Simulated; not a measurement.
**Geometry relaxation, with input and output: CO₂**

CO₂, computed with RKS PBE0-D4/def2-TZVP.

Figures and captions count atoms from 1; the log counts them from 0 in places.

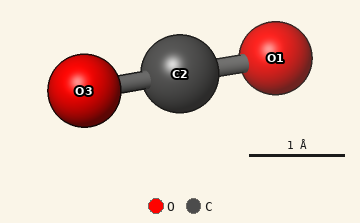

*The starting structure (ball-and-stick view, seen at a tilt; atoms are numbered from 1 in the order of the input).*

Bond lengths as drawn: C–O 1.16 Å.

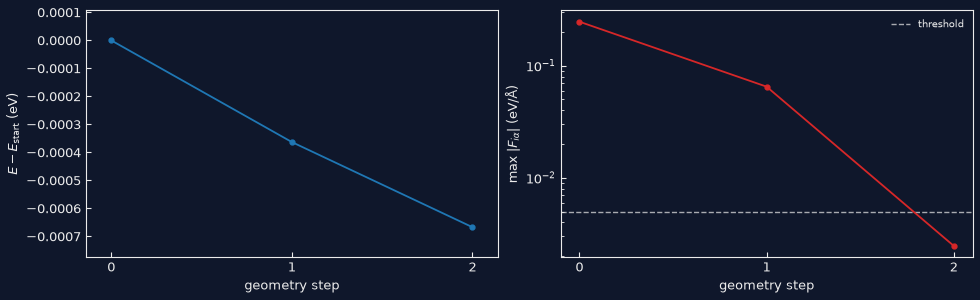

*Progress of the relaxation, step by step (the first geometry is step 0 here and step 1 in the log).*

The largest move after the best rigid fit is that of C2, 0.005 Å. By element the largest moves are C 0.005 Å, O 0.003 Å. The energy falls by 0.001 eV in 2 geometry steps. The largest force component goes from 0.25 to 0.0025 eV/Å. (Atoms are counted from 1 in the order of the input.)

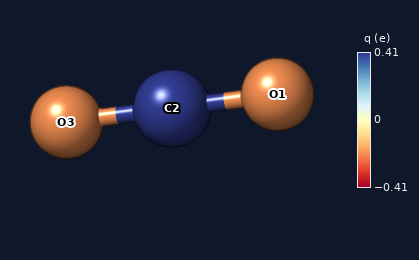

*Mulliken charges, as the colour of each atom (ball-and-stick view, seen at an oblique angle; atoms are numbered from 1 in the order of the input; Mulliken charges depend strongly on the basis).*

By element: O −0.20 and C +0.39 e.

The input that produced these results follows, with the program's output.

## The input
```yaml
crystal:
  periodic: [false, false, false]
  atoms:
    - {symbol: O, position_ang: [-0.582397, -0.667586, -1.874881]}
    - {symbol: C, position_ang: [0.062622, 0.155405, -2.373036]}
    - {symbol: O, position_ang: [0.701565, 0.971219, -2.883601]}
basis:
  gaussian: {orbitals: def2-TZVP}
hamiltonian: {xc: pbe0, dispersion: d4}
relax: {f_tol: 0.005, max_steps: 200}
```

Run as:
```bash
dft run in.yaml --threads 4 --pin off --events-out ev --progress --plain --max-ram 9574MiB
```

## Output
```
Functional definition: PBE0
  name "PBE0"
  cite "Adamo & Barone, J. Chem. Phys. 110, 6158 (1999) doi:10.1063/1.478522"
  cite "Perdew, Burke & Ernzerhof, Phys. Rev. Lett. 77, 3865 (1996) doi:10.1103/PhysRevLett.77.3865"
  parent pbe
  parameter a = 0.25
  parameter kappa = 0.804
  parameter beta = 0.06672455060314922
  exchange = (1 - a)*pbe_x(kappa = kappa, mu = beta*pi^2/3) + a*exact_x
  correlation = pbe_c(beta = beta)
482 factors; their error is unknown
mean field evaluation 1: about -5125.1478 eV, gradient 4.7e1 eV
mean field evaluation 2: about -5121.0875 eV, gradient 6.9e1 eV
mean field evaluation 4: about -5128.4128 eV, gradient 7.4e-1 eV
mean field evaluation 8: about -5128.4150 eV, gradient 7.3e-3 eV
mean field evaluation 16: about -5128.4358 eV, gradient 4.0e-5 eV
mean field -5128.43576403 eV, -188.4665381494 hartree, gradient 4.0e-5 eV, S^2 0.000000; 0 other end points of the search recorded, 0 dependent functions left out
the calculation of the forces begins
reference -5128.43577895 eV, -188.4665386978 hartree; 11, 11 occupied and 82, 82 virtual orbitals, 482 factors
relax step   1: F+E_penalty+E_count = -5128.45751558 eV  Δ(F+E_penalty+E_count) = +0.000e0 eV  max|allowed force component| = 2.467e-1 eV/Å  Δτ_max = 0.0000 Å  (25 SCF iters, accepted)
these checks for a lower state are left out or cut short: starts, cluster_reference, orbital_swaps, neighbouring_geometries, increment
482 factors; their error is unknown
mean field -5128.43612762 eV, -188.4665515112 hartree, gradient 2.2e-5 eV, S^2 0.000000; 0 other end points of the search recorded, 0 dependent functions left out
the calculation of the forces begins
reference -5128.43614254 eV, -188.4665520596 hartree; 11, 11 occupied and 82, 82 virtual orbitals, 482 factors
relax step   2: F+E_penalty+E_count = -5128.45787899 eV  Δ(F+E_penalty+E_count) = -3.634e-4 eV  max|allowed force component| = 6.496e-2 eV/Å  Δτ_max = 0.0012 Å  (30 SCF iters, accepted)
these checks for a lower state are left out or cut short: starts, cluster_reference, orbital_swaps, neighbouring_geometries, increment
482 factors; their error is unknown
mean field evaluation 32: about -5128.4364 eV, gradient 2.2e-5 eV
mean field -5128.43643139 eV, -188.4665626745 hartree, gradient 2.2e-5 eV, S^2 0.000000; 0 other end points of the search recorded, 0 dependent functions left out
the calculation of the forces begins
reference -5128.43644631 eV, -188.4665632229 hartree; 11, 11 occupied and 82, 82 virtual orbitals, 482 factors
relax step   3: F+E_penalty+E_count = -5128.45818280 eV  Δ(F+E_penalty+E_count) = -3.038e-4 eV  max|allowed force component| = 2.469e-3 eV/Å  Δτ_max = 0.0042 Å  (30 SCF iters, accepted)
482 factors; their error is unknown
mean field -5128.43643139 eV, -188.4665626745 hartree, gradient 1.3e-5 eV, S^2 0.000000; 1 other end points of the search recorded, 0 dependent functions left out
the calculation of the forces begins
reference -5128.43644631 eV, -188.4665632229 hartree; 11, 11 occupied and 82, 82 virtual orbitals, 482 factors
Total energy: -5128.45819773 eV, -188.4673625727 hartree
Atom 0 at    -0.581422    -0.666437    -1.872787 Å, force    -0.001563    -0.002000     0.001361 eV/Å
Atom 1 at     0.060601     0.153017    -2.377164 Å, force    -0.000375    -0.000470     0.000030 eV/Å
Atom 2 at     0.702611     0.972458    -2.881567 Å, force     0.001939     0.002470    -0.001391 eV/Å
Dipole moment:     0.000006     0.000008     0.000005 e Å
```

## Trajectory as extended XYZ (Å, eV, eV/Å), 3 frames, from step=1 to step=3
```
3
Properties=species:S:1:pos:R:3:forces:R:3 step=1 energy=-5128.45752
O    -0.5824   -0.6676   -1.8749    0.0933   0.1169  -0.0072
C     0.0626    0.1554   -2.3730   -0.1967  -0.2467   0.0242
O     0.7016    0.9712   -2.8836    0.1034   0.1298  -0.0171
3
Properties=species:S:1:pos:R:3:forces:R:3 step=2 energy=-5128.45788
O    -0.5821   -0.6672   -1.8746    0.0268   0.0324   0.0326
C     0.0619    0.1545   -2.3735   -0.0536  -0.0648  -0.0650
O     0.7020    0.9717   -2.8834    0.0268   0.0324   0.0323
3
Properties=species:S:1:pos:R:3:forces:R:3 step=3 energy=-5128.45818
O    -0.5814   -0.6664   -1.8728   -0.0016  -0.0020   0.0014
C     0.0606    0.1530   -2.3772   -0.0004  -0.0005   0.0000
O     0.7026    0.9725   -2.8816    0.0019   0.0025  -0.0014
```

## Summary

```json
{"quantity": "outcome", "value": "converged"}
{"quantity": "total energy", "value": "−5128.4582 eV"}
{"quantity": "mean-field energy", "value": "−5128.4364 eV"}
{"quantity": "dispersion energy", "value": "−0.0218 eV"}
{"quantity": "SCF solution under orbital rotations", "value": "stable"}
{"quantity": "largest force (length of the vector) at the end", "value": "0.003 eV/Å"}
{"quantity": "dipole moment", "value": "0.00 D"}
{"quantity": "hardware", "value": "4 threads of AMD EPYC, 15 GiB of memory available, shared host"}
{"quantity": "wall time", "value": "0.75 s (CPU time 2.4 s)"}
{"quantity": "peak memory", "value": "0.54 GiB"}
```
